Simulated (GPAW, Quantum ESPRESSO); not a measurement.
**TiS2 (P-3m1): the S K absorption edge**

Do two independent programs agree on the S K edge of TiS2 (P-3m1)? The same cell and functional are run with XSpectra and with GPAW.

Main program and level: Quantum ESPRESSO 7.5; core-hole supercells, plane-wave PAW LDA (first program; GPAW 26.7.0 follows as the second).

The database entry behind the starting cell is an old determination (1949), so it need not match the best structure at ambient conditions.

## (1) Starting point

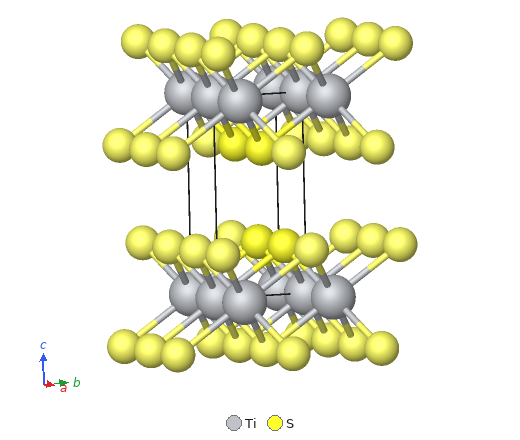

Start, viewed slightly off an axis; titanium light grey, sulfur yellow. 2×1×1 cells are drawn. Some periodic images of atoms are drawn too.

## (2) The field without a hole (Quantum ESPRESSO)

A plain self-consistent run shows whether there is a gap, which decides the set-up of the core-hole run.

The PAW data sets are made with ld1.x, with reconstruction data.

File scf.in:

```
&control
   calculation='scf', prefix='x', pseudo_dir='../pp', outdir='tmp', tprnfor=.true.
/
&system
   ibrav=0, nat=3, ntyp=3, nbnd=16
   ecutwfc=52, ecutrho=560
   occupations='smearing', smearing='mv', degauss=0.015
/
&electrons
   conv_thr=3.0e-08, electron_maxstep=120
   mixing_beta=0.5
/
ATOMIC_SPECIES
Ti 1.0 Ti.lda-spn-kjpaw.UPF
S3 1.0 S.lda-nl-kjpaw.UPF
S 1.0 S.lda-nl-kjpaw.UPF
CELL_PARAMETERS angstrom
  3.41200000 0.00000000 0.00000000
  -1.70600000 2.95487868 0.00000000
  0.00000000 0.00000000 5.69500000
ATOMIC_POSITIONS crystal
Ti   0.00000000 0.00000000 0.00000000
S3   0.66666667 0.33333333 0.75000000
S    0.33333333 0.66666667 0.25000000
K_POINTS automatic
9 9 5 0 0 0
```

Command:

```
> OMP_NUM_THREADS=1 mpirun --oversubscribe --bind-to none -np 4 pw.x -nk 4 -in scf.in > scf.out
```

The program printed:

```text
     [... banner and references ...]
using ibrav=0 with symmetry is DISCOURAGED, use correct ibrav instead

     G-vector sticks info
     --------------------

     Using Slab Decomposition

     bravais-lattice index     =            0
     lattice parameter (alat)  =       6.4477  a.u.
     unit-cell volume          =     387.4708 (a.u.)^3
     number of atoms/cell      =            3
     number of atomic types    =            3
     number of electrons       =        24.00
     number of Kohn-Sham states=           16
     kinetic-energy cutoff     =      52.0000  Ry
     charge density cutoff     =     560.0000  Ry
     scf convergence threshold =      3.0E-08
     mixing beta               =       0.5000
     number of iterations used =            8  plain     mixing
     Exchange-correlation= SLA  PZ   NOGX NOGC
                           (   1   1   0   0   0   0   0)

     celldm(1)=   6.447746  celldm(2)=   0.000000  celldm(3)=   0.000000
     celldm(4)=   0.000000  celldm(5)=   0.000000  celldm(6)=   0.000000

     crystal axes: (cart. coord. in units of alat)
               a(1) = (   1.000000   0.000000   0.000000 )
               a(2) = (  -0.500000   0.866025   0.000000 )
               a(3) = (   0.000000   0.000000   1.669109 )

     reciprocal axes: (cart. coord. in units 2 pi/alat)
               b(1) = (  1.000000  0.577350 -0.000000 )
               b(2) = (  0.000000  1.154701  0.000000 )
               b(3) = (  0.000000 -0.000000  0.599122 )

     PseudoPot. #1 for Ti:     Pseudo is Projector augmented-wave + core cor, Zval = 12.0

     ../pp/S.lda-nl-kjpaw.UPF
     Pseudo is Projector augmented-wave + core cor, Zval =  6.0
     Shape of augmentation charge: PSQ
     Using radial grid of 1151 points,  4 beta functions with:
                l(1) =   0
                l(2) =   0
                l(3) =   1
                l(4) =   1
     Q(r) pseudized with 0 coefficients

     ../pp/S.lda-nl-kjpaw.UPF
     Pseudo is Projector augmented-wave + core cor, Zval =  6.0
     Shape of augmentation charge: PSQ
     Using radial grid of 1151 points,  4 beta functions with:
                l(1) =   0
                l(2) =   0
                l(3) =   1
                l(4) =   1
     Q(r) pseudized with 0 coefficients

     atomic species   valence    mass     pseudopotential
     Ti               12.00     1.00000     Ti( 1.00)
     S3                6.00     1.00000     S ( 1.00)
     S                 6.00     1.00000     S ( 1.00)

      6 Sym. Ops. (no inversion) found

   Cartesian axes

     site n.     atom                  positions (alat units)
         1        Ti     tau(   1) = (   0.0000000   0.0000000   0.0000000  )
         2        S3     tau(   2) = (   0.5000000   0.2886751   1.2518318  )
         3        S      tau(   3) = (  -0.0000000   0.5773503   0.4172773  )

     number of k points=    50  Marzari-Vanderbilt smearing, width (Ry)=  0.0150
                       cart. coord. in units 2pi/alat
        k(    1) = (   0.0000000   0.0000000   0.0000000), wk =   0.0049383
        k(    2) = (   0.0000000   0.0000000   0.1198244), wk =   0.0098765
        k(    3) = (   0.0000000   0.0000000   0.2396488), wk =   0.0098765
        k(    4) = (   0.0000000   0.1283001   0.0000000), wk =   0.0296296
        k(    5) = (   0.0000000   0.1283001   0.1198244), wk =   0.0296296
[...]
k(   48) = (  -0.1111111  -0.4490502   0.2396488), wk =   0.0592593
        k(   49) = (  -0.2222222  -0.5132002   0.1198244), wk =   0.0592593
        k(   50) = (  -0.2222222  -0.5132002   0.2396488), wk =   0.0592593

     Dense  grid:    86823 G-vectors     FFT dimensions: (  50,  50,  81)

     Smooth grid:    19699 G-vectors     FFT dimensions: (  30,  30,  50)

     Initial potential from superposition of free atoms

     starting charge      23.9987, renormalised to      24.0000
[...]
iteration #  7     ecut=    52.00 Ry     beta= 0.50
     Davidson diagonalization with overlap
     ethr =  2.15E-07,  avg # of iterations =  2.3

     total energy              =    -307.91059834 Ry
     estimated scf accuracy    <       0.00000144 Ry

     iteration #  8     ecut=    52.00 Ry     beta= 0.50
     Davidson diagonalization with overlap
     ethr =  6.02E-09,  avg # of iterations =  4.6

     total energy              =    -307.91059920 Ry
     estimated scf accuracy    <       0.00000025 Ry

     iteration #  9     ecut=    52.00 Ry     beta= 0.50
     Davidson diagonalization with overlap
     ethr =  1.04E-09,  avg # of iterations =  2.1

     total energy              =    -307.91059919 Ry
     estimated scf accuracy    <       0.00000015 Ry

     iteration # 10     ecut=    52.00 Ry     beta= 0.50
     Davidson diagonalization with overlap
     ethr =  6.11E-10,  avg # of iterations =  1.5

     End of self-consistent calculation

          k = 0.0000 0.0000 0.0000 (  2467 PWs)   bands (ev):

   -49.4437 -25.9888 -25.9461 -25.9461  -6.1371  -4.4227   2.1827   4.8154
     4.8154   7.5733   7.6757   7.6757   8.0170   8.0170   8.4083  11.0281

          k = 0.0000 0.0000 0.1198 (  2479 PWs)   bands (ev):

   -49.4437 -25.9889 -25.9461 -25.9461  -6.0378  -4.6036   2.5649   4.8308
     4.8308   6.7025   7.6107   7.6107   8.0111   8.0111   8.7751  11.1346

          k = 0.0000 0.0000 0.2396 (  2472 PWs)   bands (ev):

   -49.4437 -25.9888 -25.9462 -25.9462  -5.8078  -4.9565   3.4667   4.8566
[...]
k = 0.0000 0.1283 0.0000 (  2463 PWs)   bands (ev):

[...]
k = 0.0000 0.1283 0.1198 (  2477 PWs)   bands (ev):

[...]
k = 0.3333 0.5774 0.0000 (  2430 PWs)   bands (ev):

[...]
k = 0.3333 0.5774 0.1198 (  2436 PWs)   bands (ev):

[...]
k = 0.3333 0.5774 0.2396 (  2427 PWs)   bands (ev):

[...]
k = 0.0000-0.1283 0.1198 (  2477 PWs)   bands (ev):

[...]
k = 0.0000-0.1283 0.2396 (  2458 PWs)   bands (ev):

[...]
k = 0.0000-0.2566 0.1198 (  2463 PWs)   bands (ev):

[...]
k = 0.0000-0.2566 0.2396 (  2457 PWs)   bands (ev):

[...]
k = 0.0000-0.3849 0.1198 (  2459 PWs)   bands (ev):

[...]
k = 0.0000-0.3849 0.2396 (  2451 PWs)   bands (ev):

[...]
k = 0.0000-0.5132 0.1198 (  2448 PWs)   bands (ev):

[...]
k = 0.0000-0.5132 0.2396 (  2445 PWs)   bands (ev):

[...]
k =-0.1111-0.3208 0.1198 (  2461 PWs)   bands (ev):

[...]
k =-0.1111-0.3208 0.2396 (  2453 PWs)   bands (ev):

[...]
k =-0.1111-0.4491 0.1198 (  2456 PWs)   bands (ev):

[...]
k =-0.1111-0.4491 0.2396 (  2456 PWs)   bands (ev):

[...]
k =-0.2222-0.5132 0.1198 (  2441 PWs)   bands (ev):

[...]
4.2174   4.7619   5.1018   5.4004   8.5982   9.0359   9.2763  10.5513

          k =-0.2222-0.5132 0.2396 (  2447 PWs)   bands (ev):

   -49.4301 -26.0589 -26.0089 -25.9602  -4.3377  -4.2481   2.8207   3.1891
     4.3532   4.6478   5.3445   5.5874   8.4632   8.9561   9.2149  10.7180

     the Fermi energy is     7.5642 ev

!    total energy              =    -307.91059921 Ry
     total all-electron energy =     -3296.294362 Ry
     estimated scf accuracy    <          8.1E-10 Ry
     smearing contrib. (-TS)   =      -0.00038105 Ry
     internal energy E=F+TS    =    -307.91021817 Ry

     The total energy is F=E-TS. E is the sum of the following terms:
     one-electron contribution =     -75.04611844 Ry
     hartree contribution      =      46.84037954 Ry
     xc contribution           =     -28.43201713 Ry
     ewald contribution        =    -102.09707464 Ry
     one-center paw contrib.   =    -149.17538748 Ry

     convergence has been achieved in  10 iterations

     Forces acting on atoms (cartesian axes, Ry/au):

     atom    1 type  1   force =     0.00000000    0.00000000   -0.00000521
     atom    2 type  2   force =     0.00000000   -0.00000000    0.01482005
     atom    3 type  3   force =     0.00000000    0.00000000   -0.01481484

     Total force =     0.020955     Total SCF correction =     0.000048

     XML data file, charge density, pseudopotentials, collected wavefunctions

=------------------------------------------------------------------------------=
   JOB DONE.
=------------------------------------------------------------------------------=
```

Wall time 9.3 s (4 MPI ranks of Arm Neoverse V2, shared host); peak memory 0.17 GiB; 37 s of CPU time.

Absorbing atoms carry a label of their own (element plus a letter or digit), as the spectrum program needs them as separate species.

The mesh shows no gap, so the system is treated as a metal and the core electron is put at the Fermi level (neutral cell).

## (3) Spectrum without a core hole, S atom 2 (Quantum ESPRESSO)

Without a hole the spectrum is the empty density of states of the right symmetry on the absorber, weighted by matrix elements. It needs only the small cell and serves as the baseline.

The absorber has 3 Ti at 2.43 Å (pyramidal, site symmetry 3m).

File xspectra.in:

```
&input_xspectra
   calculation='xanes_dipole', edge='K'
   prefix='x', outdir='tmp', xiabs=2, xe0=7.5642
   xonly_plot=.false., x_save_file='xanes.sav'
   xniter=3000, xcheck_conv=20, xerror=0.005
   xcoordcrys=.false., xepsilon(1)=1, xepsilon(2)=0, xepsilon(3)=0
/
&plot
   xnepoint=413, xemin=-10, xemax=45, terminator=.true., cut_occ_states=.true.
   xgamma=0.4
/
&pseudos
   filecore='../S.wfc'
/
&cut_occ
   cut_desmooth=0.1, cut_stepl=0.05, cut_stepu=0.05, cut_ierror=1e-5
/
10 10 5 0 0 0
```

Command:

```
> OMP_NUM_THREADS=1 mpirun --oversubscribe --bind-to none -np 4 xspectra.x -nk 4 -in xspectra.in > xspectra.out
```

The program printed:

```text
     [... banner and references ...]
Reading input_file

     calculation: xanes_dipole

     xepsilon  [cartesian coordinates]:   1.000000   0.000000   0.000000

     xonly_plot: FALSE
        => complete calculation: Lanczos + spectrum plot

     filecore (core-wavefunction file): ../S.wfc

     main plot parameters:
        cut_occ_states: TRUE
        gamma_mode:  constant
        -> using xgamma [eV]:  0.40
        xemin [eV]: -10.00
        xemax [eV]:  45.00
        xnepoint:  413
        xe0 [eV]:   7.564200 (energy zero read in input file)

[...]
Results of STEP 1 successfully written in x_save_file
     x_save_file name:
     ->  xanes.sav
     x_save_file version:  2

     ... End STEP 1 ...

     ... Begin STEP 2 ...

     The spectrum is calculated using the following parameters:
        xe0 [eV]:    7.5642
        the occupied states are elimintate from the spectrum
        xemin [eV]: -10.00
        xemax [eV]:  45.00
        xnepoint:  413
        constant broadening parameter [eV]:    0.400
        Core level energy [eV]:  -2472.
         (from electron binding energy of neutral atoms in X-ray data booklet)

     Cross-section successfully written in xanes.dat

     ... End STEP 2 ...

                                END JOB XSpectra
```

Wall time 1.9 min (4 MPI ranks); peak memory 0.14 GiB; 7.5 min of CPU time.

The S K spectrum, S atom 2, no core hole (energy from the energy zero of the input (xe0, at the border of filled and empty states); intensity scaled to a mean of 1 over the first 20 eV; the points at xe0, where the cut of filled states can leave a spike, are interpolated; polarised curves are means over the symmetry-equivalent atoms):

```csv
E (eV),isotropic,ε ⊥ c,ε ∥ c
-2.0,0.07,0.07,0.07
-0.5,0.21,0.20,0.24
1.0,1.11,1.16,1.00
2.5,0.90,0.99,0.72
4.0,1.30,1.15,1.60
5.5,0.25,0.23,0.28
7.0,0.57,0.52,0.66
8.5,1.05,1.05,1.06
10.0,1.35,1.33,1.39
11.5,1.60,1.59,1.64
13.0,1.15,1.19,1.07
14.5,0.88,0.93,0.77
16.0,0.77,0.74,0.83
17.5,1.00,1.01,0.98
19.0,0.90,0.82,1.07
20.5,1.15,1.12,1.19
22.0,1.20,1.26,1.08
23.5,1.09,1.12,1.04
25.0,0.83,0.78,0.94
26.5,0.73,0.76,0.67
28.0,0.85,0.87,0.81
29.5,0.70,0.72,0.65
31.0,0.72,0.72,0.71
```

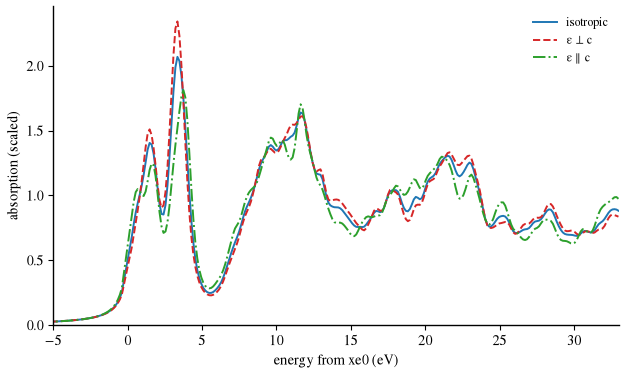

The S K edge, S atom 2, no core hole: main maxima at 1.5, 3.3 and 11.6 eV.

Main maxima below 24 eV (height): 1.5 eV (1.40), 3.3 eV (2.07), 9.6 eV (1.39), 11.6 eV (1.64), 21.5 eV (1.30) and 23.0 eV (1.25). A K edge sees empty p states; the first features are S p mixed into the empty d states of the Ti neighbours, and the broad ones above probably into the cations' higher empty bands.

## (4) Another broadening

The final state's lifetime shortens with energy, so measured features broaden above the edge; the saved Lanczos coefficients are redrawn with a width that grows.

File xspectra_plot.in:

```
&input_xspectra
   calculation='xanes_dipole', edge='K'
   prefix='x', outdir='tmp', xiabs=2, xe0=7.5642
   xonly_plot=.true., x_save_file='xanes.sav'
   xniter=3000, xcheck_conv=20, xerror=0.005
   xcoordcrys=.false., xepsilon(1)=1, xepsilon(2)=0, xepsilon(3)=0
/
&plot
   xnepoint=413, xemin=-10, xemax=45, terminator=.true., cut_occ_states=.true.
   gamma_mode='variable', gamma_energy(1)=4, gamma_energy(2)=25, gamma_value(1)=0.3, gamma_value(2)=2.5
/
&pseudos
   filecore='../S.wfc'
/
&cut_occ
   cut_desmooth=0.1, cut_stepl=0.05, cut_stepu=0.05, cut_ierror=1e-5
/
10 10 5 0 0 0
```

Command:

```
> OMP_NUM_THREADS=1 xspectra.x -in xspectra_plot.in > xspectra_plot.out
```

The program printed:

```text
     [... banner and references ...]
Reading input_file
     -------------------------------------------------------------------------

     calculation: xanes_dipole

     xonly_plot: TRUE
        => only the spectrum plot

     main plot parameters:
        cut_occ_states: TRUE
        gamma_mode:  variable
        -> first, constant up to point ( 4.00, 0.30) [eV]
        -> then, linear up to point (25.00, 2.50) [eV]
        -> finally, constant up to xemax
        xemin [eV]: -10.00
        xemax [eV]:  45.00
        xnepoint:  413
[...]
xemin [eV]: -10.00
        xemax [eV]:  45.00
        xnepoint:  413
        energy-dependent broadening parameter:
         -> first, constant up to point ( 4.00, 0.30) [eV]
         -> then, linear up to point (25.00, 2.50) [eV]
         -> finally, constant up to xemax
        Core level energy [eV]:  -2472.
         (from electron binding energy of neutral atoms in X-ray data booklet)

     Cross-section successfully written in xanes.dat

     -------------------------------------------------------------------------
                                END JOB XSpectra
     -------------------------------------------------------------------------
[key lines of the parts left out:]
Fermi level [eV]:   7.9261
```

Wall time 11 s (1 MPI rank); peak memory 0.06 GiB.

With a Lorentzian half width 0.3 eV up to 4 eV, rising linearly to 2.5 eV at 25 eV, the maxima are 1.5 eV (1.55), 3.3 eV (2.35), 11.2 eV (1.34) and 21.2 eV (1.04).

## (5) Supercell without a hole, the energy reference (Quantum ESPRESSO)

The photon energy needs a difference of total energies, so the cell and mesh of the coming hole run are first run without a hole.

File scf.in:

```
&control
   calculation='scf', prefix='x', pseudo_dir='../pp', outdir='tmp', tprnfor=.true.
/
&system
   ibrav=0, nat=9, ntyp=2, nbnd=44
   ecutwfc=52, ecutrho=560
   occupations='smearing', smearing='mv', degauss=0.015
/
&electrons
   conv_thr=9.0e-08, electron_maxstep=120
   mixing_beta=0.5
/
ATOMIC_SPECIES
Ti 1.0 Ti.lda-spn-kjpaw.UPF
S 1.0 S.lda-nl-kjpaw.UPF
CELL_PARAMETERS angstrom
  0.00000000 -5.90975736 0.00000000
  5.11800000 -2.95487868 0.00000000
  -1.70600000 2.95487868 5.69500000
ATOMIC_POSITIONS crystal
Ti   0.00000000 0.00000000 0.00000000
Ti   0.33333333 0.33333333 0.00000000
Ti   0.66666667 0.66666667 0.00000000
S    0.91666667 0.58333333 0.75000000
S    0.25000000 0.91666667 0.75000000
S    0.58333333 0.25000000 0.75000000
S    0.75000000 0.08333333 0.25000000
S    0.08333333 0.41666667 0.25000000
S    0.41666667 0.75000000 0.25000000
K_POINTS automatic
5 5 5 0 0 0
```

Command:

```
> OMP_NUM_THREADS=1 mpirun --oversubscribe --bind-to none -np 4 pw.x -nk 4 -in scf.in > scf.out
```

The program printed:

```text
     [... banner and references ...]
[banner, memory and clock lines left out]
Found identity + (  0.3333  0.3333  0.0000) symmetry
     This is a supercell, fractional translations are disabled
     using ibrav=0 with symmetry is DISCOURAGED, use correct ibrav instead

     G-vector sticks info

     bravais-lattice index     =            0
     lattice parameter (alat)  =      11.1678  a.u.
     unit-cell volume          =    1162.4125 (a.u.)^3
[...]
atom    1 type  1   force =     0.00000000    0.00000000    0.00000000
     atom    2 type  1   force =     0.00000000    0.00000000    0.00000018
     atom    3 type  1   force =     0.00000000    0.00000000   -0.00000018
[...]
atom    8 type  2   force =    -0.00001616    0.00001008   -0.01468970
     atom    9 type  2   force =     0.00001681    0.00000895   -0.01468970

     Total force =     0.035982     Total SCF correction =     0.000308

     XML data file, charge density, pseudopotentials, collected wavefunctions
[key lines of the parts left out:]
!    total energy              =    -923.73201497 Ry
the Fermi energy is     7.5674 ev
convergence has been achieved in  11 iterations
```

Wall time 54 s (4 MPI ranks); peak memory 0.41 GiB; 3.6 min of CPU time.

Reference energy: -134545.112 eV with the cores included.

[end of part 1 of 4]

[Banner, clock and machine lines of the logs are left out without a mark of their own.]

[Logs are printed without paths, hosts, clocks, repeated set-up lines and the standing remarks that a program may print on its own settings, such as how far it seeks lower states.]

[Hosts, paths, dates, database ids (printed as entryN), source tags and the programs' standing remarks are cut or masked in the printed files.]

[Lists of maxima count a maximum above −3 eV only where it reaches 4 % of the highest in the window and stands out from its surroundings by 2 % of it (1.5 % where it reaches 55 %); shoulders and weaker maxima are passed over, and of the rest the first, up to two pre-edge ones and the few strongest are named.]
